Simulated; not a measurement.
# The PbSe/KCl superlattice along [001]: levels across the interface, part 2 of 4

Aim: core levels and layer-resolved states across the PbSe/KCl superlattice along [001]. Spin–orbit coupling is left out of the bands throughout.

DFT, LDA, plane-wave PAW, default files, scalar-relativistic.

So far: The structure; Relaxing the atoms.

## (3) Layer-resolved bands, DOS and potential

The main run: states along the in-plane path, weighed by the side they lie on, with the projected DOS and the planar potential.

File input.yaml:

```yaml
crystal:
  lattice:
    - [4.3890966436, 0.0, 0.0]
    - [0.0, 4.3890966436, 0.0]
    - [0.0, 0.0, 24.313199304]
  atoms:
    - { symbol: Pb, position: [0.0, 0.0, -0.0008192167] }
    - { symbol: Se, position: [0.5, 0.5, -0.0016728384] }
    - { symbol: Pb, position: [0.5, 0.5, 0.1175573913] }
    - { symbol: Se, position: [0.0, 0.0, 0.1179315896] }
    - { symbol: Pb, position: [0.0, 0.0, 0.2464528793] }
    - { symbol: Se, position: [0.5, 0.5, 0.2459878324] }
    - { symbol: Pb, position: [0.5, 0.5, 0.3648232067] }
    - { symbol: Se, position: [0.0, 0.0, 0.3656057858] }
    - { symbol: K, position: [0.0, 0.0, 0.4958546242] }
    - { symbol: Cl, position: [0.5, 0.5, 0.4944742967] }
    - { symbol: K, position: [0.5, 0.5, 0.6195357121] }
    - { symbol: Cl, position: [0.0, 0.0, 0.6200533226] }
    - { symbol: K, position: [0.0, 0.0, 0.7444613628] }
    - { symbol: Cl, position: [0.5, 0.5, 0.743805383] }
    - { symbol: K, position: [0.5, 0.5, 0.868184607] }
    - { symbol: Cl, position: [0.0, 0.0, 0.8692772915] }
kpoints:
  mp_grid: { grid: [6, 6, 1] }
scf:
  occupations: { method: fermi_dirac, width: 0.02 }
  n_extra_bands: 24
hamiltonian:
  xc: lda
  pseudopotentials: { kind: paw }
output:
  forces: true
  stress: true
  write_potential: true
  volumetric_format: []
  efg: { contact_densities: true }
  dos:
    projected: true
    de: 0.05
    e_range: [-30, 12]
    nscf_kmesh: { grid: [8, 8, 2] }
    method: { smearing: { sigma: 0.1, scheme: gaussian } }
  eigenstates:
    kpoints:
      - [0.5, 0.5, 0.0]
      - [0.46428571, 0.46428571, 0.0]
      - [0.42857143, 0.42857143, 0.0]
      - [0.39285714, 0.39285714, 0.0]
      - [0.35714286, 0.35714286, 0.0]
      - [0.32142857, 0.32142857, 0.0]
      # [... 26 more points ...]
      - [0.5, 0.4, 0.0]
      - [0.5, 0.45, 0.0]
    e_range: [-8.0, 6.0]
    unfold:
      supercell_matrix: [[1, 0, 0], [0, 1, 0], [0, 0, 1]]
      layers: { axis: 3, edges: [0.06223, 0.18223, 0.5567, 0.6767] }
```

On the command line:

```
$ dft run input.yaml --threads 4 --pin off --max-ram 10240MiB --backend cpu --events-out ev --progress --plain --runs-dir out
```

Numbers of over 12 decimals in the logs are rounded to 6 here.

What it wrote:

```text
[...]
Pb: output.efg is read without spin–orbit coupling, which moves field gradients at and beside such atoms by some per cent and up to a factor of two; PAW files take it under magnetization.noncollinear and magnetization.spin_orbit
[...]
Crystal: 16 atoms, lattice volume = 468.374 Å³
Basis set: ecut = 420 eV, 9217 PW (Γ)
Bands: 116, of which v1, the nominal top of the filled ones, is band 92 counted from 1 (91 counted from 0)
Symmetry: 8 space group operations
[...]
k-points: 10 of 36
[...]
SCF iter   1: F=—  HF=-78123.364075 eV  |F-HF|=—  |Δ(HF+E_count)|=         —  Δρ=5.79e-3  dr2=2.26e-1  ethr=1.77e-3  ⟨swp⟩=6.8  Hψ=5130  notcnv=0  defer=70
[...]
SCF iter  10: F=-78123.292972 eV  HF=-78123.292972 eV  |F-HF|=2.30e-9  |Δ(HF+E_count)|=   1.18e-8  Δρ=8.99e-7  dr2=7.47e-9  ethr=5.43e-11  ⟨swp⟩=18.1  Hψ=9123  notcnv=0
SCF 1 converged in 10 iterations: F = -78123.292972 eV  dr2 = 7.47e-9
[...]
NSCF: frozen V_eff on 30 k-points
[...]
SCF converged after 10 iterations
Free energy (F): -78123.292972 eV
[...]
Internal energy: -78123.292972 eV  (E = F + TS)
E sigma→0 (E₀):  -78123.292972 eV
Fermi energy:    6.206155 eV
[...]
--- Forces (eV/Å), atoms counted from 1 ---
  atom   1  Pb    -0.00000000     0.00000000     0.00255562
  atom   2  Se    -0.00000000     0.00000000     0.00806313
  atom   3  Pb     0.00000000     0.00000000    -0.00969997
  atom   4  Se     0.00000000     0.00000000     0.00082023
  atom   5  Pb     0.00000000     0.00000000     0.00239092
  atom   6  Se     0.00000000     0.00000000     0.00484251
  atom   7  Pb     0.00000000     0.00000000    -0.00947168
  atom   8  Se     0.00000000     0.00000000     0.00023713
  atom   9  K      0.00000000     0.00000000    -0.00122813
  atom  10  Cl     0.00000000     0.00000000     0.00705936
  atom  11  K      0.00000000     0.00000000    -0.00180290
  atom  12  Cl    -0.00000000     0.00000000     0.00100867
  atom  13  K      0.00000000     0.00000000    -0.00386652
  atom  14  Cl     0.00000000     0.00000000     0.00380873
  atom  15  K     -0.00000000     0.00000000    -0.00761345
  atom  16  Cl     0.00000000     0.00000000     0.00283765
  max |Σ_I F_I| component: 5.87e-5 eV/Å
--- Stress (GPa, compression-positive) ---
       -2.416151       0.000000      -0.000000
        0.000000      -2.416151       0.000000
       -0.000000       0.000000       0.002961
  P = ⅓ Tr σ = -1.6098 GPa (-16.098 kbar)
--- PAW observables at the nuclei: V_zz in 10²¹ V/m², potentials from the cell's mean, atoms counted from 1 ---
  atom   1  Pb V_zz =    -0.941939   η = 0.0000   by run symmetry: allowed
            electrostatic potential = -17474.439818 V   contact ρ = 16469302.665816 e/Å³
  atom   2  Se V_zz =    -7.450402   η = 0.0000   by run symmetry: allowed
            electrostatic potential = -4709.146210 V   contact ρ = 261629.145245 e/Å³
  atom   3  Pb V_zz =   -11.228373   η = 0.0000   by run symmetry: allowed
            electrostatic potential = -17474.501926 V   contact ρ = 16469304.558438 e/Å³
  atom   4  Se V_zz =    -0.771167   η = 0.0000   by run symmetry: allowed
            electrostatic potential = -4708.971762 V   contact ρ = 261630.545318 e/Å³
  atom   5  Pb V_zz =   -11.260059   η = 0.0000   by run symmetry: allowed
            electrostatic potential = -17474.501244 V   contact ρ = 16469304.430328 e/Å³
  atom   6  Se V_zz =    -0.784023   η = 0.0000   by run symmetry: allowed
            electrostatic potential = -4708.971458 V   contact ρ = 261630.552820 e/Å³
  atom   7  Pb V_zz =    -0.855522   η = 0.0000   by run symmetry: allowed
            electrostatic potential = -17474.435928 V   contact ρ = 16469303.160573 e/Å³
  atom   8  Se V_zz =    -7.432711   η = 0.0000   by run symmetry: allowed
            electrostatic potential = -4709.141496 V   contact ρ = 261629.144424 e/Å³
  atom   9  K  V_zz =    -0.514166   η = 0.0000   by run symmetry: allowed
            electrostatic potential = -2066.568556 V   contact ρ = 34517.007520 e/Å³
  atom  10  Cl V_zz =    +1.829598   η = 0.0000   by run symmetry: allowed
            electrostatic potential = -1776.593235 V   contact ρ = 23904.730602 e/Å³
  atom  11  K  V_zz =    -0.497476   η = 0.0000   by run symmetry: allowed
            electrostatic potential = -2066.486594 V   contact ρ = 34516.853237 e/Å³
  atom  12  Cl V_zz =    -0.439871   η = 0.0000   by run symmetry: allowed
            electrostatic potential = -1776.633153 V   contact ρ = 23903.956045 e/Å³
  atom  13  K  V_zz =    -0.504524   η = 0.0000   by run symmetry: allowed
            electrostatic potential = -2066.492404 V   contact ρ = 34516.854247 e/Å³
  atom  14  Cl V_zz =    -0.431952   η = 0.0000   by run symmetry: allowed
            electrostatic potential = -1776.637742 V   contact ρ = 23903.956546 e/Å³
  atom  15  K  V_zz =    -0.501035   η = 0.0000   by run symmetry: allowed
            electrostatic potential = -2066.574370 V   contact ρ = 34517.007331 e/Å³
  atom  16  Cl V_zz =    +1.792406   η = 0.0000   by run symmetry: allowed
            electrostatic potential = -1776.602154 V   contact ρ = 23904.722516 e/Å³
--- Band table (eV; the first three rows and the last of 10) ---
  k-point 0: bands = [... 88 lower, 4.2916, 4.2916, 4.7044, 5.1447, 7.9041, 8.8066, 8.8768, 9.4223, ... 20 higher]
  k-point 1: bands = [... 88 lower, 4.4513, 4.6363, 4.7042, 5.2136, 7.8124, 8.7627, 9.1002, 9.1364, ... 20 higher]
  k-point 2: bands = [... 88 lower, 4.7571, 5.1499, 5.3483, 5.5102, 7.3112, 7.3427, 7.6437, 8.2593, ... 20 higher]
  k-point 9: bands = [... 88 lower, 3.5794, 3.5808, 4.8446, 4.8482, 8.7851, 8.7860, 9.5162, 9.5162, ... 20 higher]
```

The job ended after 3 min (4 threads of Arm Neoverse V1, shared host; peak memory 2.2 GiB).

Numbers from this step:

```
gap on the k-mesh                              : 1.021 eV
zero of energy                                 : valence-band maximum
share of occupied states in no projected shell : 0.0032 of the occupied states in the window
```

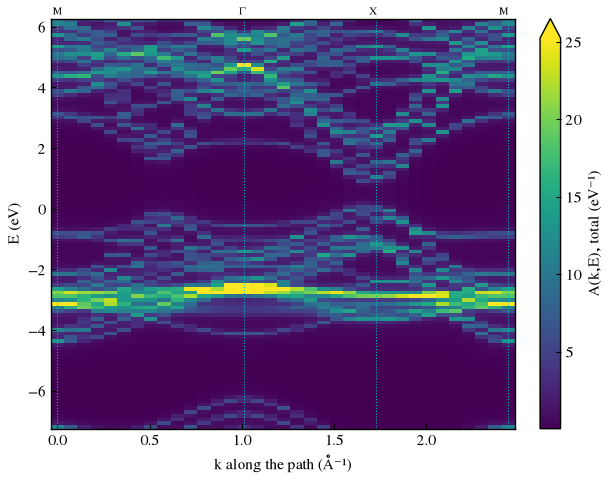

A(k,E), total over k along the path and E. Zero: valence-band maximum.

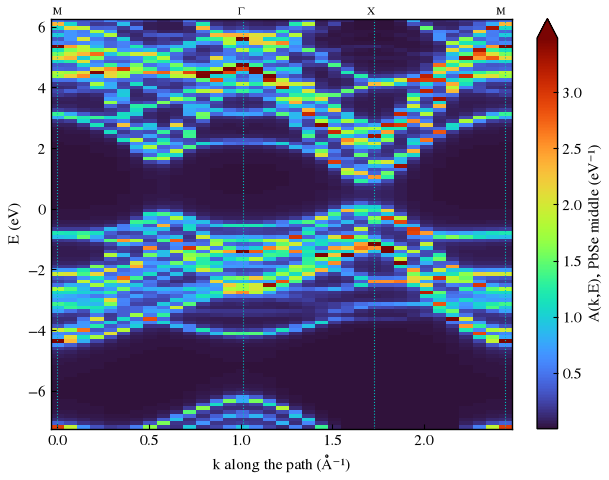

A(k,E), PbSe middle over k along the path and E. Zero: valence-band maximum.

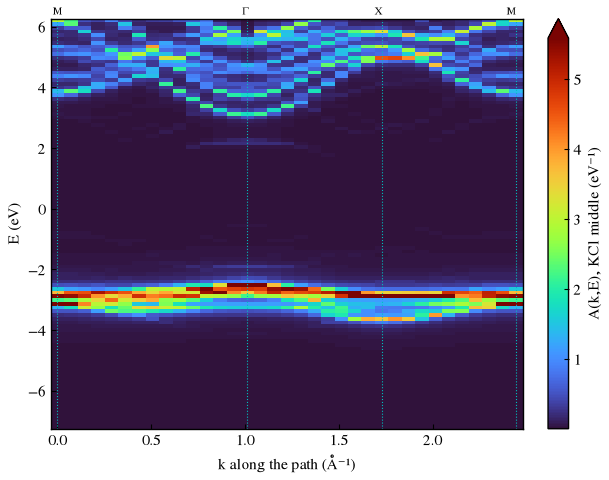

A(k,E), KCl middle over k along the path and E. Zero: valence-band maximum.

Peaks of A(k,E) at the labelled points: for each region the eleven nearest the zero at most, each over 6 % of that point's highest, less those above the energy where the solved bands run out; weight and spread sum the levels within three half widths or 0.3 eV, so near peaks share levels. Peaks of the spectral function, the first 40 of 93 rows:

```
point    weight on  E (eV)  A (1/eV)  weight near the peak  rms spread of levels (eV)
    M        total   -4.35     12.79                     2                          0
    M        total   -4.01      13.2                     2                          0
    M        total   -3.31      15.8                     8                      0.091
    M        total   -3.13     29.97                    10                      0.151
    M        total   -2.83     33.74                    10                      0.143
    M        total   -2.63     15.54                     8                      0.089
    M        total   -2.11     13.02                     2                      0.001
    M        total   -0.85     12.81                     2                      0.002
    M        total    3.09     12.88                     2                          0
    M        total    3.83     12.61                     2                          0
    M        total    4.33     15.31                     4                      0.055
    M  PbSe middle   -4.35     4.181                 0.667                          0
    M  PbSe middle   -4.01     2.285                 0.344                          0
    M  PbSe middle   -3.31     1.728                 0.537                      0.108
    M  PbSe middle   -3.15     1.365                 0.552                      0.121
    M  PbSe middle   -3.07      1.36                 0.811                      0.202
    M  PbSe middle   -2.83     1.829                 0.703                      0.167
    M  PbSe middle   -2.63      1.95                  0.56                        0.1
    M  PbSe middle   -2.11     2.782                 0.437                      0.001
    M  PbSe middle   -0.85     2.533                 0.396                      0.001
    M  PbSe middle    3.09     2.499                  0.39                          0
    M  PbSe middle    3.83     0.423                 0.059                          0
    M   KCl middle   -3.13     6.973                 2.086                      0.143
    M   KCl middle   -2.83     9.092                  1.91                      0.097
    M   KCl middle   -2.63     1.542                 1.706                      0.062
    M   KCl middle    3.83     2.889                 0.468                          0
    M   KCl middle    4.33     1.095                 0.279                      0.055
    M   KCl middle    4.43      1.06                 0.279                      0.055
    M   KCl middle    5.15     1.138                 0.345                       0.12
    M   KCl middle    5.35     1.104                 0.327                      0.101
    M   KCl middle    6.17      4.25                   0.9                      0.124
    Γ        total   -2.69     35.74                    12                      0.103
    Γ        total   -2.53     29.15                    13                      0.145
    Γ        total   -2.31     15.06                     6                      0.103
    Γ        total   -1.89     7.862                     3                      0.092
    Γ        total   -1.69     13.67                     5                      0.189
    Γ        total   -1.41     13.33                     4                      0.146
    Γ        total   -0.99     6.816                     1                          0
    Γ        total   -0.55     6.594                     1                          0
    Γ        total    2.21     6.468                     1                          0
```

The DOS has structure finer than the step of the table below, so its rows give means over 2.5 eV, whole bins alone (the curve runs from -29.5 to 5.44 eV). Peaks (eV: height): total -29.16: 34.2, -16.26: 161, -12.86: 75.8, -2.86: 42.8; Cl 3p -2.86: 37.8; K 3p -12.86: 72.4; Se 4p -2.06: 7.57, -1.46: 6.78, -0.96: 6.52, -0.46: 6.04; Pb 6s -7.86: 7.88, -0.46: 1.15.

* holds the states left over by the projection beside any projected weight of its own. The DOS by E, zero at the valence-band maximum; means over each step; 7 of 12 lines; values in states/eV/cell:

```
E (eV)  total    Cl 3p    K 3p    Se 4p    Pb 6s    Se 4s    Pb 6p
 -20.0      0        0       0        0        0        0        0
 -17.5   11.5  0.00104  2.3e-4   0.0234   6.6e-4   0.0371  0.00546
 -15.0   7.72  0.00164   0.272  0.00716  0.00344  0.00398   0.0200
 -12.5   12.8   0.0715    9.22   0.0247    0.176     2.57    0.364
 -10.0      0        0       0        0        0        0        0
  -7.5   3.19   0.0289       0    0.473     2.43    0.221   0.0246
  -5.0  0.552   0.0712       0    0.249  0.00967  0.00295    0.207
  -2.5   15.5     8.95       0     4.20    0.151   0.0575     1.69
   0.0   3.20   0.0624       0     2.36    0.337   0.0290    0.353
   2.5   5.14   0.0676       0    0.711   0.0538    0.227     3.62
```

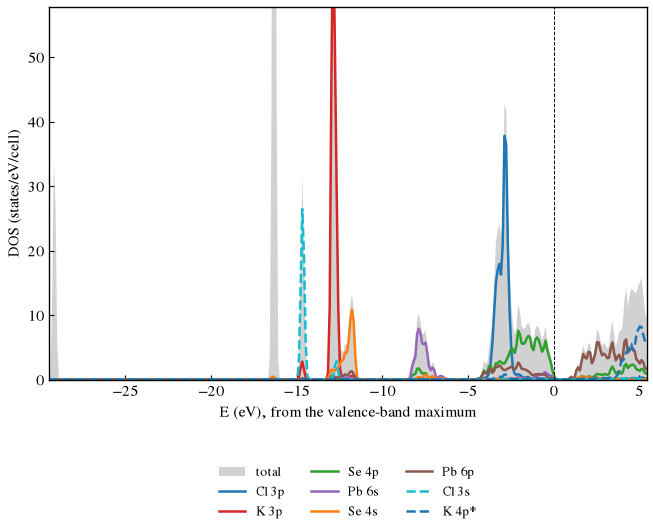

DOS, plotted against E. The peaks of deep states run off the scale.

Simulated valence spectra by photon energy, shown to 13 eV, since a deeper line would dwarf them at some energies; the 100 % can be that line's tail at the edge; this run's widths, added to any smearing of the DOS itself: Gaussian 0.6 eV, Lorentzian 0.05 eV plus 0.08 an eV of depth. The intensity by binding energy, zero at the valence-band maximum; values in % of the maximum within 13 eV:

```
binding energy (eV)  21.2 eV  100 eV  150 eV  1486.7 eV  8047.8 eV
                  0     8.02    2.93    3.24       12.7       16.4
                  2     36.9    19.6    20.1       41.0       43.2
                  4     17.0    15.1    14.1       15.3       16.5
                  6     1.20    3.08    2.31       5.72       11.8
                  8     3.99    6.08    5.35       21.7       64.6
                 10    0.314    8.16    6.25       12.4       18.7
                 12        -    51.1    49.5       69.3       99.4
```

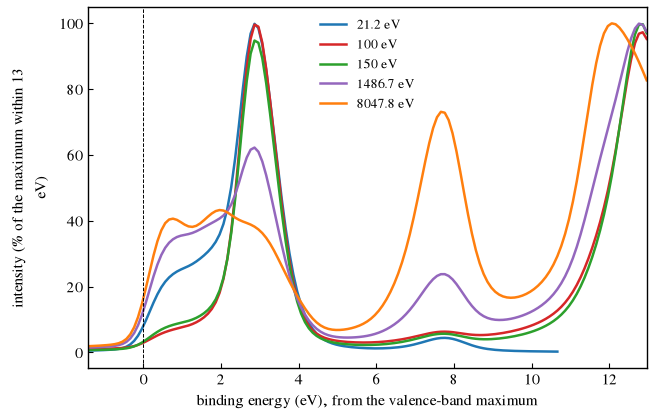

Intensity, plotted against binding energy.

Maxima picked by a test of local sharpness, so broad peaks and shoulders can be missing; peaks within 0.45 eV of a curve's cut are left out. Valence peaks, by row:

```
photon energy (eV)  binding energy (eV)  height (% of the maximum within 13 eV)  main shell  its share (%)
              21.2                7.739                                   4.403       Se 4p          58.01
              21.2                2.889                                     100       Cl 3p          85.73
               100                28.99                                   16.27        K 3s           94.3
               100                16.29                                   236.7       Pb 5d          97.43
               100                12.84                                   97.44        K 3p          79.83
               100                7.739                                   6.283       Pb 5d          26.95
               100                2.889                                     100       Cl 3p          96.08
               150                28.99                                   15.08        K 3s          97.43
               150                16.29                                   63.88       Pb 5d          90.47
               150                14.64                                   39.23       Cl 3s          43.38
               150                12.84                                     100        K 3p          88.72
               150                7.739                                   5.661       Pb 6s          31.73
               150                2.889                                   95.11       Cl 3p          95.56
              1487                28.99                                   34.37        K 3s          95.66
              1487                16.29                                   406.7       Pb 5d          97.87
              1487                12.79                                     100        K 3p          59.66
              1487                7.739                                   23.82       Pb 6s          54.75
              1487                2.839                                   62.29       Cl 3p          64.43
              8048                28.99                                   50.24        K 3s          95.94
              8048                16.29                                   569.7       Pb 5d          98.16
              8048                12.09                                     100       Se 4s          62.82
              8048                7.689                                   73.24       Pb 6s          79.82
              8048                1.989                                   43.25       Se 4p          44.22
              8048               0.7395                                   40.63       Se 4p          45.15
```

The planar mean, electrostatic potential oscillates, so the rows of the table below give means over windows of 2.97 Å about each position, cut where the curve ends. Its maxima inside the range that stand out by 2 % of the span (Å: eV): 1.4: 3.01, 4.5: 3.56, 7.4: 3.04, 10.5: 3.81, 13.5: 3.52, 16.6: 3.59, 19.6: 3.53, 22.6: 3.80. Its minima: 2.8: -8.15, 5.9: -8.14, 8.9: -8.09, 12.0: -7.82, 15.1: -7.82, 18.1: -7.88, 21.1: -7.77.

From the valence-band maximum. Planar mean, electrostatic potential against z; means over each step:

```
z (Å)  planar mean, electrostatic potential (eV)
 1.49                                      -2.94
 4.46                                      -1.89
 7.42                                      -2.94
10.39                                     -0.947
13.36                                     -0.861
16.33                                     -0.879
19.30                                     -0.887
22.27                                     -0.916
```

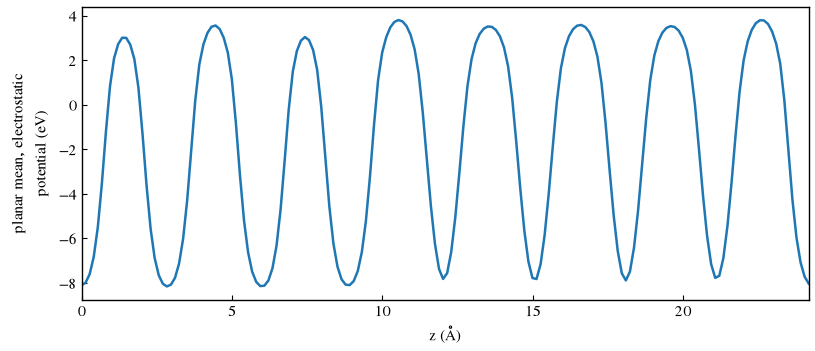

Planar mean, electrostatic potential, plotted against z.

(Part 2 of 4 ends here.)

[Logs are printed without paths, hosts, clocks, repeated set-up lines and the standing remarks that a program may print on its own settings, such as how far it seeks lower states.]

[Hosts, paths, dates, database ids (printed as entryN), source tags and the programs' standing remarks are cut or masked in the printed files.]

[Maps of the electrostatic potential energy from the program leave out the sawtooth potential of an applied field or a dipole correction, so their vacuum need not be flat; work functions include it.]
